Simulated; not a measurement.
# V_i (10-fold void) (0) in a 56-atom cell of LiMgVO4 (Cmcm), part 2 of 2

How does the lattice of LiMgVO4 (Cmcm) respond to V_i (10-fold void) at charge 0, and which states lie at the filling edge? The model is a cell of 56 host atoms with 1 V put in.

Plane-wave PAW DFT, PBEsol; relaxation and single points of a defect supercell.

So far: Starting point; Relaxing the atoms, PBEsol.

## Step 3: Single point

Level of this step: plane-wave PAW DFT, PBEsol; single point of a neutral defect supercell on the structure relaxed with PBEsol.

Defect states can disperse in a cell of this size, so the energy is taken again at a 2×2×2 shifted mesh, on the relaxed structure. This run also reports how far each state near the gap is spread, and the spin density at the nuclei.

The sampling is now a 2×2×2 shifted mesh.

Contents of q0_M1.point/input.yaml:

```yaml
crystal:
  checkpoint: "../q0_M1.relax.run"
  host: checkpoint
basis:
  ecutwfc: 420
  xc_grid: 2
hamiltonian:
  xc: pbesol
kpoints:
  mp_grid: { grid: [2, 2, 2], shift: [0.5, 0.5, 0.5] }
magnetization:
  spin_polarized: true
  initial_magnetization: 1
  spin_locking: { lock_magnetization: hard }
scf:
  occupations: { method: fermi_dirac, width: 0.01 }
  max_iter: 100
output:
  forces: true
  eigenvalues: true
  charged_corrections:
    epsilon: [3.63, 3.69, 3.6]
    static_epsilon: [12.15, 8.58, 7.38]
    defect_position: [0.512065, 0.487935, 0.487935]
  eigenstates: { localisation: true }
  populations: true
  efg: {}
checkpoint:
  read: "../q0_M1.relax.run"
  write: "../q0_M1.point.run"
  compress: false
  write_wavefunctions: false
  write_every: 100000
```

Started as:

```console
$ dft run input.yaml --threads 4 --pin off --max-ram 7536MiB --backend cpu --events-out ev --progress --plain --runs-dir out
```

Numbers of over 12 decimals in the logs are rounded to 6 here.

Log:

```text
[...]
crystal.checkpoint: the structure is that of <dir>, a `relax` run, at its step 50: its result, under pbesol at a charge of 0 e; 57 atoms read, 0 with a starting moment; crystal.structure_sha256 for this input is
[...]
Crystal: 57 atoms, lattice volume = 599.453 Å³
Basis set: ecut = 420 eV, 11639 PW (Γ), exchange–correlation on 144×120×144 points (8 copies of the dense FFT grid, shifted against one another)
Bands: 264, of which v1, the nominal top of the filled ones, is band 207 counted from 1 (206 counted from 0)
Symmetry: 1 space group operations
[...]
k-points: 4 of 8 (time reversal used)
[...]
Stability of the state it starts from, as read at its close in the collinear treatment: not read negative (Ritz values of 1 − χ₀K, real part plus size of imaginary part, from 0.66 to 1.0, by its mixing steps under no symmetry); [...]
Starting moments: Σ|m| = 1 μB on 57 of 57 sites; this step starts from the density that it was given
[...]
iter 1 solved again at ethr=3.43e-6 eV; its pass at ethr=3.10e-3 eV (dr2=1.42e-2 eV) is discarded
[...]
SCF iter  23: F=-60894.042800 eV  HF=-60894.042800 eV  |F-HF|=7.47e-9  |Δ(HF+E_count)|=   3.03e-9  Δρ=9.59e-7 (↑9.59e-7 ↓5.72e-7)  dr2=9.49e-9  dr2_m=1.96e-9  M=1.000 μB ∫|m|=2.426 μB  ethr=8.80e-12  ⟨swp⟩=3.0  Hψ=3780  notcnv=0
SCF 1 converged in 23 iterations: F = -60894.042800 eV  dr2 = 9.49e-9
[...]
SCF converged after 23 iterations
[...]
Magnetization: 1.0000 μB (207.0000 up, 206.0000 down)
Absolute magnetization: 2.4641 μB (∫|ρ↑−ρ↓|, with the PAW one-centre terms)
[...]
Per-site moments (μB) at R_I (Å): [(0.00033433, 0.799112), (0.00282122, 0.760991), (-9.547076440437521e-5, 0.772099), [... 54 left out ...]
Free energy (F): -60894.042800 eV
[...]
Internal energy: -60894.042727 eV  (E = F + TS)
E sigma→0 (E₀):  -60894.042764 eV
Entropy (-TS):   -0.000073 eV (-0.001 meV/atom)
Fermi energy:    9.093850 (↑ 9.052445, ↓ 9.095225) eV
[...]
--- Forces (eV/Å), atoms counted from 1 ---
  atom   1  Li     0.00408629     0.00195655    -0.01466829
  atom   2  Li    -0.00701200    -0.01029328    -0.00943547
  [... 4 atoms left out ...]
  atom   7  Li     0.00685636     0.00066280     0.01517516
  [... 10 atoms left out ...]
  atom  18  V      0.00155965    -0.02405022    -0.02397505
  [... 6 atoms left out ...]
  atom  25  O      0.00300905     0.02072793     0.03463855
  [... 5 atoms left out ...]
  atom  31  O     -0.02330811    -0.03639329     0.00377540
  [... 2 atoms left out ...]
  atom  34  O      0.01574844    -0.02700329    -0.00830834
  [... 9 atoms left out ...]
  atom  44  O      0.00625996     0.02109025    -0.00892658
  atom  45  O     -0.00073965     0.00968535    -0.01057368
  [... 6 atoms left out ...]
  atom  52  O      0.00871894    -0.00889368    -0.03531993
  [... 4 atoms left out ...]
  atom  57  V     -0.05700631    -0.01373142     0.05041614
  max |Σ_I F_I| component: 3.53e-5 eV/Å
--- PAW observables at the nuclei: V_zz in 10²¹ V/m², potentials from the cell's mean, atoms counted from 1 ---
  [... 2 lines on atoms farther from the defect left out ...]
  atom   2  Li V_zz =    -0.126148   η = 0.5871   by run symmetry: allowed
            electrostatic potential = -169.504485 V   contact ρ = 93.059228 e/Å³   contact ρ_s (e/Å³): all electrons +0.032005, valence +0.032035
  [... 8 lines on atoms farther from the defect left out ...]
  atom   7  Li V_zz =    +0.238419   η = 0.6810   by run symmetry: allowed
[...]
atom  18  V  V_zz =    -7.471171   η = 0.5770   by run symmetry: allowed
[...]
atom  25  O  V_zz =    +1.873724   η = 0.4279   by run symmetry: allowed
[...]
atom  31  O  V_zz =    -3.155991   η = 0.2887   by run symmetry: allowed
[...]
atom  34  O  V_zz =    -3.251484   η = 0.3245   by run symmetry: allowed
[...]
atom  44  O  V_zz =    -3.321787   η = 0.3348   by run symmetry: allowed
[...]
atom  45  O  V_zz =    -2.696634   η = 0.0988   by run symmetry: allowed
[...]
atom  52  O  V_zz =    -2.158822   η = 0.3427   by run symmetry: allowed
[...]
atom  57  V  V_zz =    +3.997217   η = 0.5649   by run symmetry: allowed
[...]
--- Band table (eV; the first three rows and the last of 8) ---
[...]
[... further k-points left out ...]
--- Löwdin populations: 57 sites ---
  site symbol       q [e]    m [muB]
     0     Li      2.2949     0.0012
     1     Li      2.2890     0.0027
  [... 4 atoms left out ...]
     6     Li      2.2911     0.0018
  [... 10 atoms left out ...]
    17      V     11.7929     0.8041
  [... 6 atoms left out ...]
    24      O      6.7678    -0.0385
  [... 5 atoms left out ...]
    30      O      6.9154     0.0351
  [... 2 atoms left out ...]
    33      O      6.9833     0.0124
  [... 9 atoms left out ...]
    43      O      6.8316     0.0010
    44      O      6.9057     0.0028
  [... 6 atoms left out ...]
    51      O      6.9628     0.0208
  [... 4 atoms left out ...]
    56      V     11.9673     0.6060
  spilling = 0.005629 (of n_electrons = 413.000000)
```

Elapsed: 3.6 min, on 4 threads of Arm Neoverse V1, shared host; peak memory 3.5 GiB; 14 min of CPU time.

In the SCF lines HF is the Harris–Foulkes energy and dr2 the Hartree energy of the density residual, in eV; the loop may stop once dr2 is under the threshold and the program's other checks hold. Hψ counts applications of the Hamiltonian.

Under PBEsol at a 2×2×2 shifted mesh the largest force component on this structure is 0.12 eV/Å, so it isn't at rest in these settings.

States next to the filling edge at the first k-point, on the run's own zero (eigenstates.tsv). The participation number counts the atoms that a state is spread over, of 57; bands count from 0.

```csv
spin,band,energy (eV),occupation,participation,largest share on,share
down,200,5.467,1.00,23.6,O54,0.11
down,201,5.547,1.00,14.9,O52,0.18
down,202,5.640,1.00,18.8,O54,0.12
down,203,5.766,1.00,6.0,O39,0.38
down,204,7.864,1.00,3.1,V23,0.44
down,205,8.987,1.00,7.2,V23,0.25
down,206,9.171,0.00,8.6,V22,0.25
down,207,9.185,0.00,4.0,V22,0.48
down,208,9.247,0.00,7.0,V22,0.32
down,209,9.263,0.00,6.3,V17,0.34
down,210,9.310,0.00,11.5,V20,0.17
up,201,5.539,1.00,14.7,O52,0.18
up,202,5.641,1.00,18.6,O54,0.12
up,203,5.765,1.00,5.7,O39,0.39
up,204,7.754,1.00,3.3,V57,0.39
up,205,8.721,1.00,2.8,V18,0.57
up,206,8.912,1.00,5.7,V57,0.34
up,207,9.181,0.00,6.9,V22,0.30
up,208,9.201,0.00,3.1,V22,0.56
up,209,9.258,0.00,9.1,V19,0.24
up,210,9.310,0.00,10.4,V17,0.18
up,211,9.357,0.00,13.9,V19,0.16
```

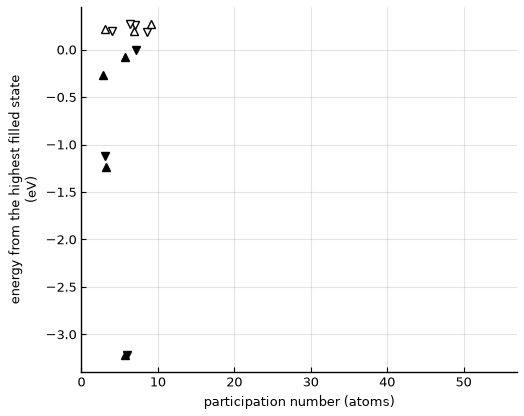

States next to the filling edge at the first k-point: energy against spread. Filled marks are occupied, open marks empty; triangles up and down are the spins.

Under PBEsol at the first k-point of a 2×2×2 shifted mesh, the highest filled state is spin down, spread over 7 of 57 atoms, and the lowest empty one, 0.18 eV above it, is spin down, spread over 9 of 57 atoms.

Löwdin populations of the atoms near the centre, and their excess over far atoms of the same element, which can also hold differences between inequivalent host sites (the log counts sites from 0):

```csv
atom,distance from the centre (Å),electrons,excess
V57,0.64,11.967,0.270
O45,1.58,6.906,0.038
O31,2.05,6.915,0.048
V18,2.06,11.793,0.096
O34,2.10,6.983,0.116
O25,2.14,6.768,-0.100
O52,2.16,6.963,0.095
O44,2.29,6.832,-0.036
```

The largest moments in the atoms' spheres: V18 0.53, V57 0.42, V20 -0.17, V17 -0.10, V23 -0.09, O25 -0.03 μB.

## Step 4: Outcome

- charge: 0
- total moment: 1.00 μB, locked in the input
- energy gained in the first finished relaxation of this state as set up: 6.25 eV, from the start as set up
- largest displacement from the places given at the start: 1.38 Å
- neighbours of V57: O 1.79, O 1.82, O 1.93, O 2.05, V 2.28, O 2.31 Å
- highest filled state at the first k-point: spin down, spread over 7 of 57 atoms
- lowest empty state at the first k-point: 0.18 eV above it, spin down, spread over 9 of 57 atoms
- largest moment in an atom's sphere: 0.53 μB on V18

At charge 0 the cell relaxes by 6.25 eV from its start (a figure that depends in part on that start) in its first finished relaxation; after the last one (PBEsol) atoms stand up to 1.38 Å from the places given at the start; at the first k-point the highest filled state is spread over 7 of 57 atoms and the lowest empty one lies 0.18 eV above it. The energy fell by 6.247 eV from the randomly displaced start; against the sites as typed, V23 ends farthest off, by 1.38 Å, once the mean shift is taken out. V57 ends 0.64 Å from where it was put, so the defect's name tells the start alone. Keep in mind: the images are only 8.4 Å apart; PBEsol makes the gap too small and tends to spread out bound carriers; force components of up to 0.12 eV/Å remain in a run at the final settings.

[Logs are printed without paths, hosts, clocks, repeated set-up lines and the standing remarks that a program may print on its own settings, such as how far it seeks lower states.]

[Hosts, paths, dates, database ids (printed as entryN), source tags and the programs' standing remarks are cut or masked in the printed files.]

[A defect's name tells the site on which it was built; relaxed atoms can leave that site.]

[For some hosts the program warned that the k-mesh of the response run may be too coarse for force constants and the static dielectric constant; such warnings are not shown here.]
